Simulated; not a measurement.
**Si: density, localisation and related maps**

```cif
data_structure
_symmetry_space_group_name_H-M 'P 1'
_symmetry_Int_Tables_number 1
_cell_length_a 6.6912
_cell_length_b 6.6912
_cell_length_c 3.8608
_cell_angle_alpha 90.000
_cell_angle_beta 90.000
_cell_angle_gamma 90.000
_cell_volume 172.86
loop_
_atom_site_label
_atom_site_type_symbol
_atom_site_fract_x
_atom_site_fract_y
_atom_site_fract_z
_atom_site_occupancy
Si1 Si 0.17861 0.17861 0.00000 1
Si2 Si 0.67861 0.67861 0.50000 1
Si3 Si 0.32139 0.32139 0.50000 1
Si4 Si 0.82139 0.82139 0.00000 1
Si5 Si 0.82139 0.17861 0.00000 1
Si6 Si 0.32139 0.67861 0.50000 1
Si7 Si 0.17861 0.82139 0.00000 1
Si8 Si 0.67861 0.32139 0.50000 1
```

Space group I4/mmm; a structure from a database of computed crystals, not necessarily the ambient phase; PAW files of the earlier set (soft_1).

Theory: DFT PBE, scalar-relativistic, plane waves, PAW.

The density is the valence pseudo-density of a PAW calculation; it isn't the true density close to the nuclei.

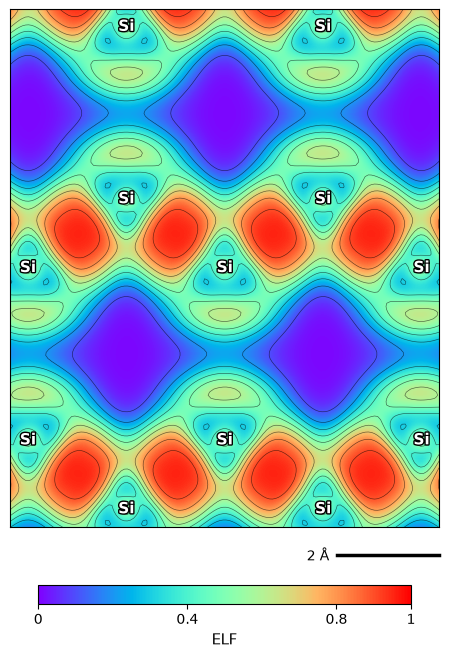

Figure 1. ELF on the (11̄0) plane of the conventional cell.

Q: Interpret the plot.

A: The section cuts through Si sites.
Si–Si (2.36 Å): the ELF peaks at about 0.95 between the atoms; a covalent bond.

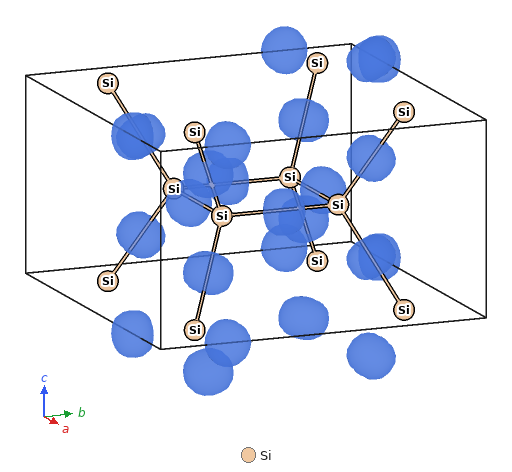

Figure 2. Isosurface of the electron localisation function at 0.9 (blue), seen slightly off an axis. Core shells and regions of very low density are left out. Sticks mark near contacts.

Q: Where are the electrons localised?

A: The surface consists of 16 regions between bonded Si–Si atoms (shared pairs), counted in one cell of 8 atoms. Any copies at cell faces, edges or corners count once.

Q: Metal or insulator at this level of theory?

A: It is gapped, with a Kohn–Sham gap of 0.26 eV on the k-point mesh (the band edges may lie off the mesh, which would make the gap smaller).

The PBE single point behind this (4 atoms in its input) took 12 s of wall time on one thread of AMD EPYC 7R43 (Zen 3), with a peak memory of 0.47 GiB. Launch command: `dft run input.yaml --threads 1 --pin off --max-ram 2048MiB --backend cpu --events-out ev --progress --plain --runs-dir out`. The host was shared with other jobs. The program was a development build.
